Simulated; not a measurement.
# Sr_Al (−1) in a 80-atom cell of Al2O3 (R-3c), part 2 of 2

How does the lattice of Al2O3 (R-3c) respond to Sr_Al at charge −1, and which states lie at the filling edge? The model is a cell of 80 host atoms with 1 Al taken out and 1 Sr put in.

Plane-wave PAW DFT, PBEsol; relaxation and single points of a defect supercell at fixed charge in a uniform background.

So far: The structure; Relaxing the atoms, PBEsol.

## (3) Levels and charges at this geometry

Level of this step: plane-wave PAW DFT, PBEsol; single point of a charged defect supercell on the structure relaxed with PBEsol; PAW set soft_1.

The relaxed structure is kept and the sampling changed to a 2×2×2 shifted mesh. This run also reports how far each state near the gap is spread.

The sampling is now a 2×2×2 shifted mesh.

qm1.point/input.yaml reads:

```yaml
crystal:
  checkpoint: "../qm1.relax.run"
  host: checkpoint
total_charge: -1
basis:
  ecutwfc: 420
  xc_grid: 2
hamiltonian:
  xc: pbesol
  pseudopotentials: { kind: paw, paw: { folder: soft_1 }, xc_functional: pbe }
kpoints:
  mp_grid: { grid: [2, 2, 2], shift: [0.5, 0.5, 0.5] }
scf:
  occupations: { method: fermi_dirac, width: 0.01 }
  max_iter: 100
output:
  forces: true
  eigenvalues: true
  charged_corrections:
    epsilon: [3.29, 3.29, 3.26]
    static_epsilon: [9.66, 9.66, 11.75]
    defect_position: [0.426023, 0.426023, 0.426023]
  eigenstates: { localisation: true }
  populations: true
  band_densities: [{ bands: [v1, v1] }, { bands: [c1, c1] }]
  write_density: true
  write_potential: true
  volumetric_format: npy
  elf: true
checkpoint:
  read: "../qm1.relax.run"
  write: "../qm1.point.run"
  compress: false
  write_wavefunctions: false
  write_every: 100000
```

Launch:

```
> dft run input.yaml --threads 4 --pin off --max-ram 7536MiB --backend cpu --events-out ev --progress --plain --runs-dir out
```

Numbers of over 12 decimals in the logs are rounded to 6 here.

What it wrote:

```text
[...]
crystal.checkpoint: the structure is that of <dir>, a `relax` run, at its step 6: its result, under pbesol at a charge of -1 e; 80 atoms read, 0 with a starting moment; crystal.structure_sha256 for this input is
[...]
Crystal: 80 atoms, lattice volume = 684.717 Å³
Basis set: ecut = 420 eV, 13355 PW (Γ), exchange–correlation on 144×144×144 points (8 copies of the dense FFT grid, shifted against one another)
Bands: 276, of which v1, the nominal top of the filled ones, is band 196 counted from 1 (195 counted from 0)
Symmetry: 1 space group operations
[...]
k-points: 4 of 8 (time reversal used)
[...]
Stability of the state it starts from, as read at its close in the unpolarized treatment: not read negative (Ritz values of 1 − χ₀K, real part plus size of imaginary part, from 1.1 to 1.8, by its mixing steps under no symmetry)
[...]
iter 1 solved again at ethr=9.29e-7 eV; its pass at ethr=3.10e-3 eV (dr2=3.64e-3 eV) is discarded
[...]
SCF iter   6: F=-46784.128674 eV  HF=-46784.128674 eV  |F-HF|=2.43e-9  |Δ(HF+E_count)|=   6.18e-8  Δρ=1.20e-6  dr2=7.22e-9  ethr=2.55e-11  ⟨swp⟩=7.0  Hψ=6761  notcnv=0
SCF 1 converged in 6 iterations: F = -46784.128674 eV  dr2 = 7.22e-9
[...]
SCF converged after 6 iterations
Free energy (F): -46784.128674 eV
[...]
Internal energy: -46784.128674 eV  (E = F + TS)
E sigma→0 (E₀):  -46784.128674 eV
Fermi energy:    11.353594 eV
[...]
--- Forces (eV/Å), atoms counted from 1 ---
  atom   1  Al     0.00009175     0.00007937     0.00037892
  atom   2  Sr    -0.00015486     0.00091527     0.02517882
  [... 15 atoms left out ...]
  atom  18  O     -0.00810006     0.00324832     0.00624181
  [... 1 atom left out ...]
  atom  20  O     -0.01242198     0.01443656    -0.02197047
  [... 4 atoms left out ...]
  atom  25  O      0.00656583     0.00582195     0.00582476
  atom  26  O      0.01871549     0.00444578    -0.02137162
  [... 6 atoms left out ...]
  atom  33  Al    -0.00032059     0.00080598     0.00276367
  [... 13 atoms left out ...]
  atom  47  O      0.00144346    -0.00892192     0.00612362
  [... 1 atom left out ...]
  atom  49  O     -0.00584896    -0.01813205    -0.02167379
  [... 3 atoms left out ...]
  atom  53  Al    -0.00033174    -0.00016431     0.00299709
  [... 27 atoms left out ...]
  max |Σ_I F_I| component: 1.60e-5 eV/Å
[...]
F Makov-Payne    = n/a  (the rows are of the electrons' constant alone; dft place-levels tells what screens the charge)
[...]
--- Band table (eV) ---
[...]
[... further k-points left out ...]
--- Löwdin populations: 80 sites ---
  site symbol       q [e]
     0     Al      1.8044
     1     Sr      8.0390
  [... 15 atoms left out ...]
    17      O      6.8443
  [... 1 atom left out ...]
    19      O      6.8988
  [... 4 atoms left out ...]
    24      O      6.8443
    25      O      6.8987
  [... 6 atoms left out ...]
    32     Al      1.7935
  [... 13 atoms left out ...]
    46      O      6.8443
  [... 1 atom left out ...]
    48      O      6.8988
  [... 3 atoms left out ...]
    52     Al      1.7935
  [... 27 atoms left out ...]
  spilling = 0.008465 (of n_electrons = 392.000000)
--- Band densities, each state counted as filled ---
  window                                       electrons  max residual (eV)  cut levels
  bands: [v1, v1]                               2.000000             1.4e-9           0
  bands: [c1, c1]                               2.000000             8.6e-5           0
```

Elapsed: 79 s, on 4 threads of Arm Neoverse V1, shared host; peak memory 3.6 GiB.

The column dr2 measures how far the density is from self-consistency, as an energy; F and HF (Harris–Foulkes) agree once it is small.

Under PBEsol at a 2×2×2 shifted mesh the largest force component on this structure is 0.03 eV/Å.

States next to the filling edge at the first k-point, on the run's own zero (eigenstates.tsv). The participation number counts the atoms that a state is spread over, of 80; bands count from 0.

```csv
spin,band,energy (eV),occupation,participation,largest share on,share
both,190,7.747,2.00,17.8,O20,0.12
both,191,7.782,2.00,23.0,O18,0.10
both,192,7.830,2.00,14.3,O18,0.14
both,193,7.931,2.00,13.7,O18,0.14
both,194,8.515,2.00,9.9,O26,0.16
both,195,8.544,2.00,10.4,O20,0.15
both,196,14.162,0.00,77.3,O38,0.02
both,197,15.628,0.00,77.2,O16,0.02
both,198,16.392,0.00,34.4,Sr2,0.11
both,199,16.493,0.00,19.2,Sr2,0.19
both,200,16.513,0.00,15.6,Sr2,0.22
```

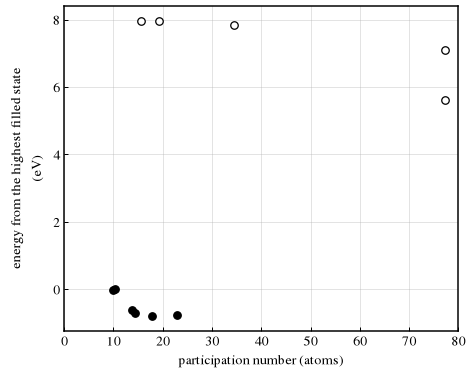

States next to the filling edge at the first k-point: energy against spread. Filled marks are occupied, open marks empty.

Under PBEsol at the first k-point of a 2×2×2 shifted mesh, the highest filled state is spread over 10 of 80 atoms, and the lowest empty one, 5.62 eV above it, is spread over 77 of 80 atoms.

Löwdin populations of the atoms near the centre, and their excess over far atoms of the same element, which can also hold differences between inequivalent host sites (the log counts sites from 0):

| atom | distance from the centre (Å) | electrons | excess |
| --- | --- | --- | --- |
| Sr2 | 0.48 | 8.039 | - |
| O18 | 2.10 | 6.844 | 0.065 |
| O47 | 2.10 | 6.844 | 0.065 |
| O25 | 2.10 | 6.844 | 0.065 |
| O49 | 2.27 | 6.899 | 0.120 |
| O20 | 2.27 | 6.899 | 0.120 |
| O26 | 2.28 | 6.899 | 0.120 |
| Al1 | 2.54 | 1.804 | 0.054 |

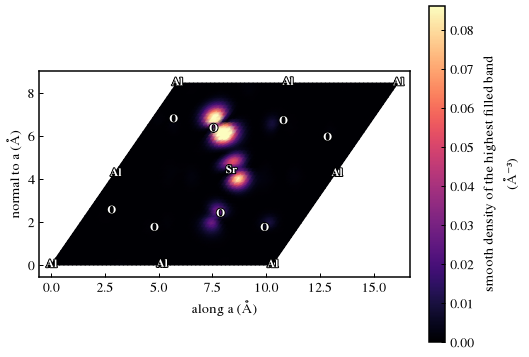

Smooth density of the highest filled band in the ac plane at fractional y = 0.426, through the centre, with atoms of Sr and O and Al within 0.45 Å of it.

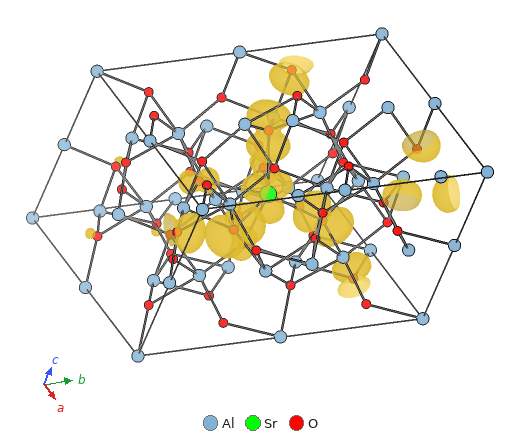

Surface of smooth density of the highest filled band = 0.022 Å⁻³, which holds about 70 % of the integral of its size. Bonds to atoms that aren't drawn are left out.

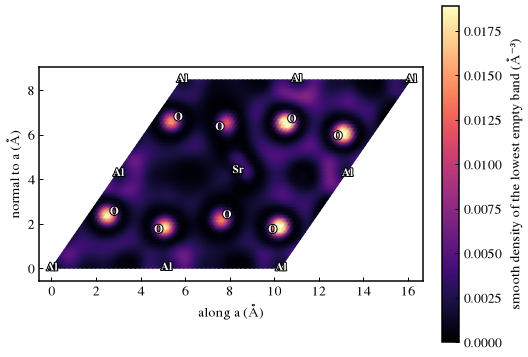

Smooth density of the lowest empty band in the ac plane at fractional y = 0.426, through the centre, with atoms of Sr and O and Al within 0.45 Å of it.

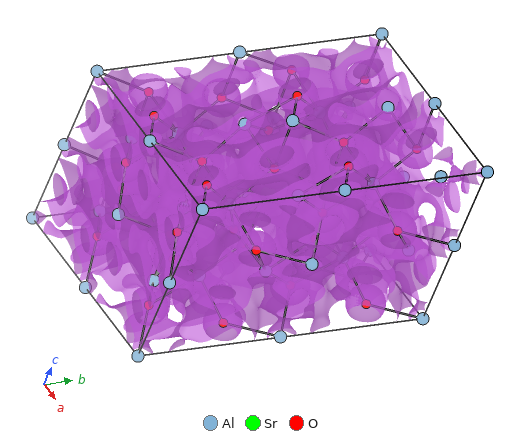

Surface of smooth density of the lowest empty band = 0.0027 Å⁻³, which holds about 70 % of the integral of its size. Bonds to atoms that aren't drawn are left out.

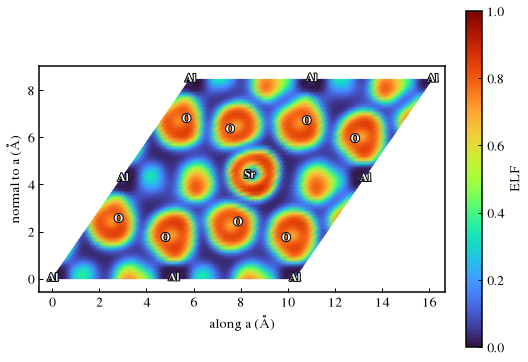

ELF in the ac plane at fractional y = 0.426, through the centre, with atoms of Sr and O and Al within 0.45 Å of it. It is the smooth field of the valence electrons, not physical close to the nuclei.

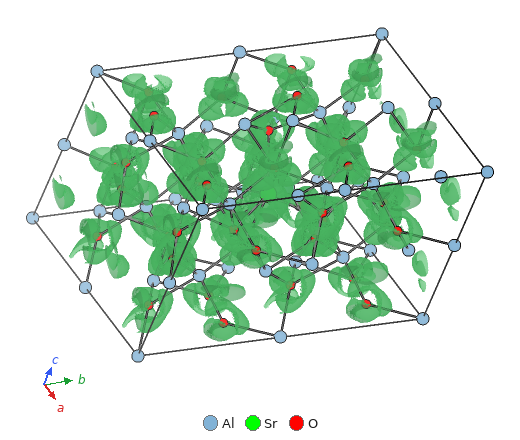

Surface of ELF = 0.81. Bonds to atoms that aren't drawn are left out.

From the caveats of place-levels on the PBEsol run of this state at a 2×2×2 shifted mesh, each cut to its opening words:

- charge −1: it parts from the run at its places by a charge that spreads by about 2.1 Å along one vector (1.4 Å or more is wide), by its potential at epsilon [3.29, 3.29, [...]
- charge −1: its alignment with the host at atomic sites is doubtful: the mean over the far sites moves by -0.1091 eV from their farther parts to their nearer, more than [...]
- charge −1: its displacements don't fall off away from the defect: farther atoms stand 0.024 Å off the host's places

## (4) Outcome

```
charge                                                                 : −1
total moment                                                           : none, the run has no spin polarisation
energy gained in the first finished relaxation of this state as set up : 10.98 eV, from the randomly displaced start
largest displacement from the ideal sites                              : 0.48 Å
neighbours of Sr2                                                      : O 2.14, O 2.14, O 2.14, O 2.45, O 2.45, O 2.45 Å
move of Sr2 off its site                                               : 0.48 Å
highest filled state at the first k-point                              : spread over 10 of 80 atoms
lowest empty state at the first k-point                                : 5.62 eV above it, spread over 77 of 80 atoms
```

**Reading.** At charge −1 the cell relaxes by 10.98 eV from its start (a figure that depends in part on that start) in its first finished relaxation; after the last one (PBEsol) atoms stand up to 0.48 Å from the ideal sites; at the first k-point the highest filled state is spread over 10 of 80 atoms and the lowest empty one lies 5.62 eV above it. place-levels (PBEsol) holds charge −1 at 0 μB, and puts (0/−1) at 0.89 eV above the valence top, with a gap of 6.04 eV. The energy fell by 10.983 eV from the randomly displaced start; against the sites as typed, Sr2 ends farthest off, by 0.48 Å, once the mean shift is taken out. Against a neutral run at the same places, place-levels reads the difference in charge as wide (2.10 Å where it is widest against the cell, wide from 1.36 Å); the carrier so read can be that of either run. Keep in mind: PBEsol makes the gap too small and tends to spread out bound carriers.

[Logs are printed without paths, hosts, clocks, repeated set-up lines and the standing remarks that a program may print on its own settings, such as how far it seeks lower states.]

[Hosts, paths, dates, database ids (printed as entryN), source tags and the programs' standing remarks are cut or masked in the printed files.]

[A defect's name tells the site on which it was built; relaxed atoms can leave that site.]

[For some hosts the program warned that the k-mesh of the response run may be too coarse for force constants and the static dielectric constant; such warnings are not shown here.]
